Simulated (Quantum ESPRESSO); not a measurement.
## E(M) of VAu4

Wanted: E(M) for VAu4 from a parallel start.

Method: PBEsol; plane waves with GBRV 1.5 PBEsol potentials, no spin-orbit coupling, in Quantum ESPRESSO 7.5.

**1. Set-up**

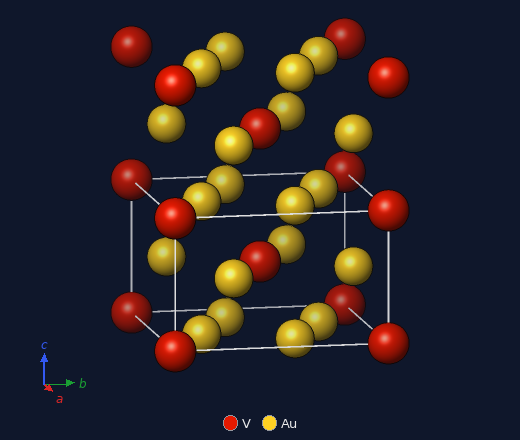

The starting structure, seen slightly off an axis (vanadium red, gold yellow). 1×1×2 cells are drawn. This picture shows the conventional cell, with its axes. Some periodic images of atoms are drawn too.

The cell comes from Materials Project 2023-11-01, a database of computed structures, and need not be the stable phase.

**2. No moment imposed**

File pw.in:

```
&CONTROL
  calculation = 'scf'
  prefix = 'pwscf'
  outdir = './tmp'
  pseudo_dir = './pseudo'
  disk_io = 'nowf'
/
&SYSTEM
  ibrav = 0
  celldm(1) = 8
  nat = 5
  ntyp = 2
  ecutwfc = 40
  ecutrho = 280
  nbnd = 39
  occupations = 'smearing'
  smearing = 'fd'
  degauss = 0.00367493
  nspin = 2
  starting_magnetization(1) = 0.1154
  starting_magnetization(2) = 0
/
&ELECTRONS
  conv_thr = 1d-08
  electron_maxstep = 150
  mixing_beta = 0.3
/
ATOMIC_SPECIES
V      50.9415 v_pbesol_v1.4.uspp.F.UPF
Au    196.9666 au_pbesol_v1.uspp.F.UPF
CELL_PARAMETERS alat
  -0.7666442138452    0.7666442138452    0.4759813864059
   0.7666442138452   -0.7666442138452    0.4759813864059
   0.7666442138452    0.7666442138452   -0.4759813864059
ATOMIC_POSITIONS crystal
V       0.0000000000    0.0000000000    0.0000000000
Au      0.6034164200    0.2047435500    0.8081599700
Au      0.3965835800    0.7952564500    0.1918400300
Au      0.2047435500    0.3965835800    0.6013271300
Au      0.7952564500    0.6034164200    0.3986728700
K_POINTS automatic
8 8 8 0 0 0
```

Run with:

```sh
OMP_NUM_THREADS=1 mpirun -n 2 pw.x -nk 2 -in pw.in > pw.out
```

The program printed:

```text
Program PWSCF v.7.5 starts

     Message from routine setup:
     using ibrav=0 with symmetry is DISCOURAGED, use correct ibrav instead

     K-points division:     npool     =       2
     Subspace diagonalization in iterative solution of the eigenvalue problem:

     G-vector sticks info
     --------------------
     sticks:   dense  smooth     PW     G-vecs:    dense   smooth      PW
     Sum        1479     841    285                45353    19571    3949

     Using Slab Decomposition

     bravais-lattice index     =            0
     lattice parameter (alat)  =       8.0000  a.u.
     unit-cell volume          =     572.9380 (a.u.)^3
     number of atoms/cell      =            5
     number of atomic types    =            2
     number of electrons       =        57.00
     number of Kohn-Sham states=           39
     kinetic-energy cutoff     =      40.0000  Ry
     charge density cutoff     =     280.0000  Ry
     scf convergence threshold =      1.0E-08
     mixing beta               =       0.3000
     number of iterations used =            8  plain     mixing
     Exchange-correlation= SLA  PW   PSX  PSC
                           (   1   4  10   8   0   0   0)

     celldm(1)=   8.000000  celldm(2)=   0.000000  celldm(3)=   0.000000
     celldm(4)=   0.000000  celldm(5)=   0.000000  celldm(6)=   0.000000

     crystal axes: (cart. coord. in units of alat)
               a(1) = (  -0.766644   0.766644   0.475981 )
               a(2) = (   0.766644  -0.766644   0.475981 )
               a(3) = (   0.766644   0.766644  -0.475981 )

     reciprocal axes: (cart. coord. in units 2 pi/alat)
               b(1) = ( -0.000000  0.652193  1.050461 )
               b(2) = (  0.652193 -0.000000  1.050461 )
               b(3) = (  0.652193  0.652193  0.000000 )

     PseudoPot. # 1 for V  read from file:
     v_pbesol_v1.4.uspp.F.UPF
     Pseudo is Ultrasoft + core correction, Zval = 13.0
     Generated by new atomic code, or converted to UPF format
     Using radial grid of  853 points,  6 beta functions with:
                l(1) =   0
                l(2) =   0
                l(3) =   1
                l(4) =   1
                l(5) =   2
                l(6) =   2
     Q(r) pseudized with  8 coefficients,  rinner =    1.100   1.100   1.100
                                                       1.100   1.100

     PseudoPot. # 2 for Au read from file:
     au_pbesol_v1.uspp.F.UPF
     Pseudo is Ultrasoft + core correction, Zval = 11.0
     Generated by new atomic code, or converted to UPF format
     Using radial grid of  985 points,  7 beta functions with:
                l(1) =   0
                l(2) =   0
                l(3) =   1
                l(4) =   1
                l(5) =   2
                l(6) =   2
                l(7) =   3
     Q(r) pseudized with  6 coefficients,  rinner =    1.900   1.900   1.900
                                                       1.900   1.900   1.900
                                                       1.900

     atomic species   valence    mass     pseudopotential
     V                13.00    50.94150     V ( 1.00)
     Au               11.00   196.96660     Au( 1.00)

     Starting magnetic structure
     atomic species   magnetization
     V               0.115
     Au              0.000

      8 Sym. Ops., with inversion, found

   Cartesian axes

     site n.     atom                  positions (alat units)
         1        V      tau(   1) = (   0.0000000   0.0000000   0.0000000  )
         2        Au     tau(   2) = (   0.3139309   0.9252114  -0.0000000  )
         3        Au     tau(   3) = (   0.4527133  -0.1585672   0.4759814  )
         4        Au     tau(   4) = (   0.6080770   0.3139309  -0.0000000  )
         5        Au     tau(   5) = (   0.1585672   0.4527133   0.4759814  )

     number of k points=    78  Fermi-Dirac smearing, width (Ry)=  0.0037
                       cart. coord. in units 2pi/alat
        k(    1) = (   0.0000000   0.0000000   0.0000000), wk =   0.0019531
        k(    2) = (   0.0815241   0.0815241   0.0000000), wk =   0.0078125
        k(    3) = (   0.1630483   0.1630483   0.0000000), wk =   0.0078125
        k(    4) = (   0.2445724   0.2445724   0.0000000), wk =   0.0078125
        k(    5) = (  -0.3260965  -0.3260965   0.0000000), wk =   0.0039062
        [... 73 further k-points ...]

     Dense  grid:    45353 G-vectors     FFT dimensions: (  54,  54,  54)

     Smooth grid:    19571 G-vectors     FFT dimensions: (  40,  40,  40)

     Generating pointlists ...
     new r_m :   0.2788 (alat units)  2.2300 (a.u.) for type    1
     new r_m :   0.2761 (alat units)  2.2085 (a.u.) for type    2

     Initial potential from superposition of free atoms

     starting charge      56.9984, renormalised to      57.0000

     negative rho (up, down):  3.959E-04 3.133E-04
     Starting wfcs are   46 randomized atomic wfcs

     Self-consistent Calculation

     iteration #  1     ecut=    40.00 Ry     beta= 0.30
     Davidson diagonalization with overlap
     ethr =  1.00E-02,  avg # of iterations =  3.9

     negative rho (up, down):  1.515E-04 3.601E-04

     total energy              =    -602.86993418 Ry
     estimated scf accuracy    <       2.96503990 Ry

     total magnetization       =     2.10 Bohr mag/cell
     absolute magnetization    =     2.22 Bohr mag/cell

     iteration #  2     ecut=    40.00 Ry     beta= 0.30
     Davidson diagonalization with overlap
     ethr =  5.20E-03,  avg # of iterations =  2.1

     negative rho (up, down):  2.422E-04 4.253E-04

     total energy              =    -603.74648936 Ry
     estimated scf accuracy    <       5.55946991 Ry

     total magnetization       =     0.14 Bohr mag/cell
     absolute magnetization    =     0.17 Bohr mag/cell

     iteration #  3     ecut=    40.00 Ry     beta= 0.30
     Davidson diagonalization with overlap
     ethr =  5.20E-03,  avg # of iterations =  1.6

     negative rho (up, down):  2.513E-04 7.133E-04

     total energy              =    -603.80370144 Ry
     estimated scf accuracy    <       0.52049807 Ry

     total magnetization       =     1.22 Bohr mag/cell
     absolute magnetization    =     1.27 Bohr mag/cell

     [... further iterations left out ...]

     iteration # 13     ecut=    40.00 Ry     beta= 0.30
     Davidson diagonalization with overlap
     ethr =  5.32E-09,  avg # of iterations =  1.6

     negative rho (up, down):  0.000E+00 1.211E-03

     total energy              =    -603.98292342 Ry
     estimated scf accuracy    <       0.00000110 Ry

     total magnetization       =     1.92 Bohr mag/cell
     absolute magnetization    =     2.16 Bohr mag/cell

     iteration # 14     ecut=    40.00 Ry     beta= 0.30
     Davidson diagonalization with overlap
     ethr =  1.92E-09,  avg # of iterations =  1.8

     negative rho (up, down):  0.000E+00 1.212E-03

     total energy              =    -603.98292357 Ry
     estimated scf accuracy    <       0.00000011 Ry

     total magnetization       =     1.92 Bohr mag/cell
     absolute magnetization    =     2.16 Bohr mag/cell

     iteration # 15     ecut=    40.00 Ry     beta= 0.30
     Davidson diagonalization with overlap
     ethr =  1.98E-10,  avg # of iterations =  3.0

     negative rho (up, down):  0.000E+00 1.213E-03

     total energy              =    -603.98292363 Ry
     estimated scf accuracy    <       0.00000001 Ry

     total magnetization       =     1.92 Bohr mag/cell
     absolute magnetization    =     2.16 Bohr mag/cell

     iteration # 16     ecut=    40.00 Ry     beta= 0.30
     Davidson diagonalization with overlap
     ethr =  2.20E-11,  avg # of iterations =  2.7

     negative rho (up, down):  0.000E+00 1.213E-03

     Magnetic moment per site  (integrated on atomic sphere of radius R)
     atom   1 (R=0.279)  charge= 11.4850  magn=  1.8257
     atom   2 (R=0.276)  charge=  9.2431  magn= -0.0030
     atom   3 (R=0.276)  charge=  9.2431  magn= -0.0030
     atom   4 (R=0.276)  charge=  9.2431  magn= -0.0030
     atom   5 (R=0.276)  charge=  9.2431  magn= -0.0030

     End of self-consistent calculation

     Number of k-points >= 100: set verbosity='high' to print the bands.

     the Fermi energy is    15.1830 ev

!    total energy              =    -603.98292364 Ry
     estimated scf accuracy    <          6.8E-09 Ry
     smearing contrib. (-TS)   =      -0.00282093 Ry
     internal energy E=F+TS    =    -603.98010271 Ry

     The total energy is F=E-TS. E is the sum of the following terms:
     one-electron contribution =     -18.07672509 Ry
     hartree contribution      =      68.25496697 Ry
     xc contribution           =    -267.20178251 Ry
     ewald contribution        =    -386.95656208 Ry

     total magnetization       =     1.92 Bohr mag/cell
     absolute magnetization    =     2.16 Bohr mag/cell

     convergence has been achieved in  16 iterations

=------------------------------------------------------------------------------=
   JOB DONE.
=------------------------------------------------------------------------------=
```

It took 2.9 min on 2 MPI ranks of Intel Xeon Platinum 8488C (Sapphire Rapids), shared host; peak memory 0.62 GiB; 5.8 min of CPU time.

Spin moment in the atom's sphere by atom:

```
atom  spin moment in the atom's sphere (μB)
  V1                                   1.83
 Au2                                   0.00
 Au3                                   0.00
 Au4                                   0.00
 Au5                                   0.00
```

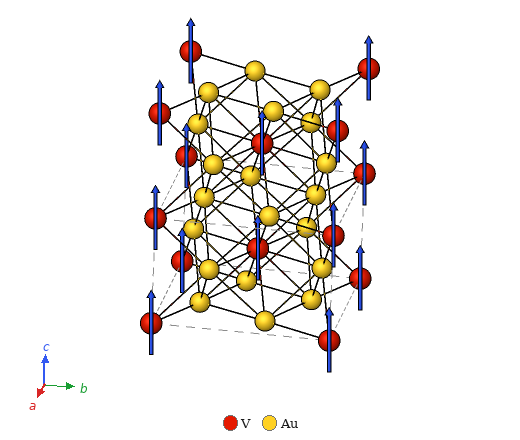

Spin moment in the atom's sphere as arrows, the longest 1.83 μB. Up and down stand for the sign. Arrows give size and sign along the axis of quantisation, drawn up and down the page. 1×1×2 conventional cells are drawn. Some periodic images of atoms are drawn too.

Numbers from this step:

```yaml
smearing_term_ts: 0.03838 eV
magnetization: 1.924 μB
absolute_magnetization: 2.157 μB
final_state: ferromagnetic
```

**3. Moment fixed at 0 μB**

The two spin channels are filled to separate Fermi energies, so that the total moment meets the target. Half of the up one less the down one is the slope dE/dM.

Changes to pw.in since step 2:

```diff
@@ -14,3 +14,3 @@
   ecutrho = 280
-  nbnd = 39
+  nbnd = 40
   occupations = 'smearing'
@@ -19,4 +19,5 @@
   nspin = 2
-  starting_magnetization(1) = 0.1154
+  starting_magnetization(1) = 0.0058
   starting_magnetization(2) = 0
+  tot_magnetization = 0
 /
```

The program printed:

```text
     [... lines left out ...]
Program PWSCF v.7.5 starts
     [... lines left out ...]
     number of atoms/cell      =            5
     [... lines left out ...]
     number of electrons       =        57.00 (up:  28.50, down:  28.50)
     number of Kohn-Sham states=           40
     kinetic-energy cutoff     =      40.0000  Ry
     charge density cutoff     =     280.0000  Ry
     scf convergence threshold =      1.0E-08
     [... lines left out ...]
      8 Sym. Ops., with inversion, found
     [... lines left out ...]
     number of k points=    78  Fermi-Dirac smearing, width (Ry)=  0.0037
     [... lines left out ...]
     iteration # 20     ecut=    40.00 Ry     beta= 0.30
     [... lines left out ...]
     Magnetic moment per site  (integrated on atomic sphere of radius R)
     atom   1 (R=0.279)  charge= 11.4645  magn=  0.0006
     atom   2 (R=0.276)  charge=  9.2389  magn= -0.0001
     atom   3 (R=0.276)  charge=  9.2389  magn= -0.0001
     atom   4 (R=0.276)  charge=  9.2389  magn= -0.0001
     atom   5 (R=0.276)  charge=  9.2389  magn= -0.0001
     [... lines left out ...]
     the spin up/dw Fermi energies are    15.3702   15.3711 ev
!    total energy              =    -603.96155612 Ry
     estimated scf accuracy    <          6.2E-09 Ry
     smearing contrib. (-TS)   =      -0.00522071 Ry
     [... lines left out ...]
     total magnetization       =    -0.00 Bohr mag/cell
     absolute magnetization    =     0.00 Bohr mag/cell
     convergence has been achieved in  20 iterations
```

Wall time 3.6 min (2 MPI ranks); peak memory 0.67 GiB.

Numbers from this step:

| Property | Result |
| --- | --- |
| magnetization | 0 μB |
| absolute magnetization | 0 μB |
| half the difference of the two Fermi energies | -0.4 meV |
| largest moment | 0 μB |

**4. Moment fixed at 0.433 μB**

Changes to pw.in since step 3:

```diff
@@ -19,5 +19,5 @@
   nspin = 2
-  starting_magnetization(1) = 0.0058
+  starting_magnetization(1) = 0.0333
   starting_magnetization(2) = 0
-  tot_magnetization = 0
+  tot_magnetization = 0.433
 /
```

The program printed:

```text
     [... lines left out ...]
Program PWSCF v.7.5 starts
     [... lines left out ...]
     number of atoms/cell      =            5
     [... lines left out ...]
     number of electrons       =        57.00 (up:  28.72, down:  28.28)
     number of Kohn-Sham states=           40
     kinetic-energy cutoff     =      40.0000  Ry
     charge density cutoff     =     280.0000  Ry
     scf convergence threshold =      1.0E-08
     [... lines left out ...]
      8 Sym. Ops., with inversion, found
     [... lines left out ...]
     number of k points=    78  Fermi-Dirac smearing, width (Ry)=  0.0037
     [... lines left out ...]
     iteration # 18     ecut=    40.00 Ry     beta= 0.30
     [... lines left out ...]
     Magnetic moment per site  (integrated on atomic sphere of radius R)
     atom   1 (R=0.279)  charge= 11.4653  magn=  0.5175
     atom   2 (R=0.276)  charge=  9.2395  magn= -0.0170
     atom   3 (R=0.276)  charge=  9.2395  magn= -0.0170
     atom   4 (R=0.276)  charge=  9.2395  magn= -0.0170
     atom   5 (R=0.276)  charge=  9.2395  magn= -0.0170
     [... lines left out ...]
     the spin up/dw Fermi energies are    15.2289   15.5171 ev
!    total energy              =    -603.96481774 Ry
     estimated scf accuracy    <          9.9E-09 Ry
     smearing contrib. (-TS)   =      -0.00405442 Ry
     [... lines left out ...]
     total magnetization       =     0.43 Bohr mag/cell
     absolute magnetization    =     0.68 Bohr mag/cell
     convergence has been achieved in  18 iterations
```

It took 3.3 min on 2 MPI ranks; peak memory 0.66 GiB.

Spin moment in the atom's sphere by atom:

```
atom  spin moment in the atom's sphere (μB)
  V1                                  0.517
 Au2                                 -0.017
 Au3                                 -0.017
 Au4                                 -0.017
 Au5                                 -0.017
```

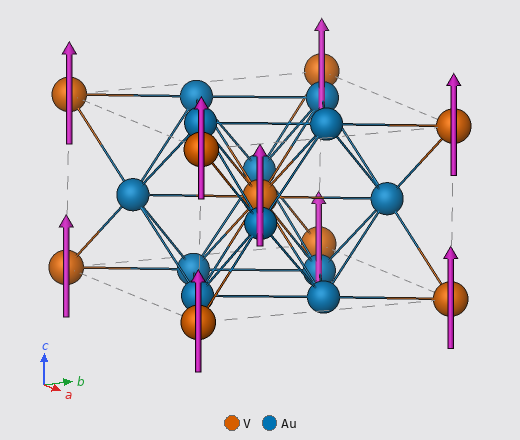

Spin moment in the atom's sphere as arrows, the longest 0.517 μB. Up and down stand for the sign. Arrows give size and sign along the axis of quantisation, drawn up and down the page. Some periodic images of atoms are drawn too.

Read from the output:

- magnetization: 0.433 μB
- absolute magnetization: 0.676 μB
- half the difference of the two Fermi energies: -144.1 meV

**5. Moment fixed at 0.866 μB**

Changes to pw.in since step 4:

```diff
@@ -19,5 +19,5 @@
   nspin = 2
-  starting_magnetization(1) = 0.0333
+  starting_magnetization(1) = 0.0666
   starting_magnetization(2) = 0
-  tot_magnetization = 0.433
+  tot_magnetization = 0.866
 /
```

The program printed:

```text
     [... lines left out ...]
Program PWSCF v.7.5 starts
     [... lines left out ...]
     number of atoms/cell      =            5
     [... lines left out ...]
     number of electrons       =        57.00 (up:  28.93, down:  28.07)
     number of Kohn-Sham states=           40
     kinetic-energy cutoff     =      40.0000  Ry
     charge density cutoff     =     280.0000  Ry
     scf convergence threshold =      1.0E-08
     [... lines left out ...]
      8 Sym. Ops., with inversion, found
     [... lines left out ...]
     number of k points=    78  Fermi-Dirac smearing, width (Ry)=  0.0037
     [... lines left out ...]
     iteration # 18     ecut=    40.00 Ry     beta= 0.30
     [... lines left out ...]
     Magnetic moment per site  (integrated on atomic sphere of radius R)
     atom   1 (R=0.279)  charge= 11.4668  magn=  0.9732
     atom   2 (R=0.276)  charge=  9.2399  magn= -0.0242
     atom   3 (R=0.276)  charge=  9.2399  magn= -0.0242
     atom   4 (R=0.276)  charge=  9.2399  magn= -0.0242
     atom   5 (R=0.276)  charge=  9.2399  magn= -0.0242
     [... lines left out ...]
     the spin up/dw Fermi energies are    15.1545   15.5951 ev
!    total energy              =    -603.97071566 Ry
     estimated scf accuracy    <          5.0E-09 Ry
     smearing contrib. (-TS)   =      -0.00345479 Ry
     [... lines left out ...]
     total magnetization       =     0.87 Bohr mag/cell
     absolute magnetization    =     1.21 Bohr mag/cell
     convergence has been achieved in  18 iterations
```

Elapsed: 3.2 min, on 2 MPI ranks; peak memory 0.67 GiB; 6.5 min of CPU time.

Read from the output:

```
magnetization                                 : 0.866 μB
absolute magnetization                        : 1.21 μB
half the difference of the two Fermi energies : -220.3 meV
largest moment                                : 0.9732 μB
```

**6. All moments**

The runs not shown differ in the target, the start and the number of states alone. The point at 1.92 μB is the free run, entered with slope zero.

Energy over the lowest against total spin moment:

```csv
total spin moment (μB a cell),energy over the lowest (meV a cell)
0.00,291
0.43,246
0.87,166
1.30,69.1
1.73,8.50
1.92,0
2.16,9.28
2.60,69.9
```

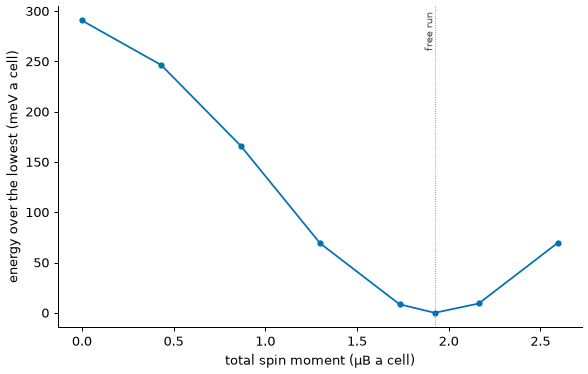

Energy over the lowest, plotted against total spin moment.

Table of dE/dM by total spin moment:

| total spin moment (μB a cell) | dE/dM (meV/μB) |
| --- | --- |
| 0.00 | -0.435 |
| 0.43 | -144 |
| 0.87 | -220 |
| 1.30 | -191 |
| 1.73 | -87.3 |
| 1.92 | 0 |
| 2.16 | 73.6 |
| 2.60 | 203 |

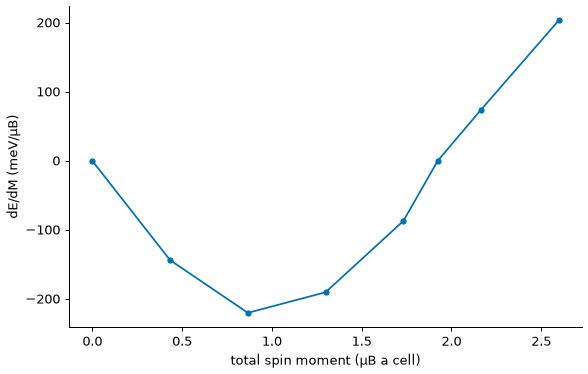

dE/dM, plotted against total spin moment.

Largest site moment against total spin moment:

```csv
total spin moment (μB a cell),largest site moment (μB)
0.00,6.3e-4
0.43,0.518
0.87,0.973
1.30,1.37
1.73,1.70
1.92,1.83
2.16,1.97
2.60,2.20
```

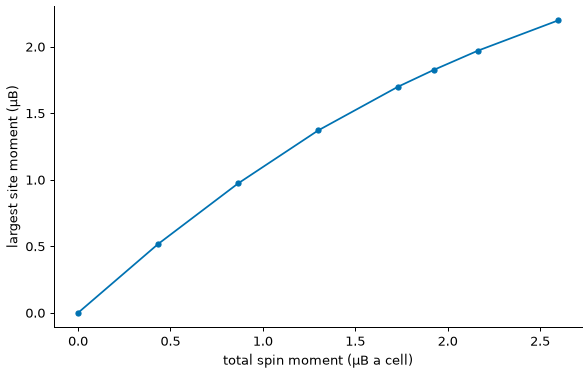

Largest site moment, plotted against total spin moment.

**7. What came out**

```json
{
  "moment of the free run": "1.92 μB a cell",
  "energy at zero total moment": "291 meV a cell over the lowest",
  "ΔE/ΔM² from the lowest point to 2.16 and to 1.73 μB": "161 and 231 meV/μB²"
}
```

What this shows: At zero total moment the site moments vanish, so the 291 meV a cell is the energy of forming them. The points show one minimum alone. The cell holds one seeded atom, so opposed orders, which may lie lower, cannot form in it.

[Logs and program files are shortened in this print: banners, set-up blocks, solver, clock and traceback lines can be left out without a mark of their own.]

[Logs are printed without paths, hosts, clocks, repeated set-up lines and the standing remarks that a program may print on its own settings, such as how far it seeks lower states.]

[Hosts, paths, dates, database ids (printed as entryN), source tags and the programs' standing remarks are cut or masked in the printed files.]

[Where a cell is said to come from a database of computed structures, the database is the Materials Project.]
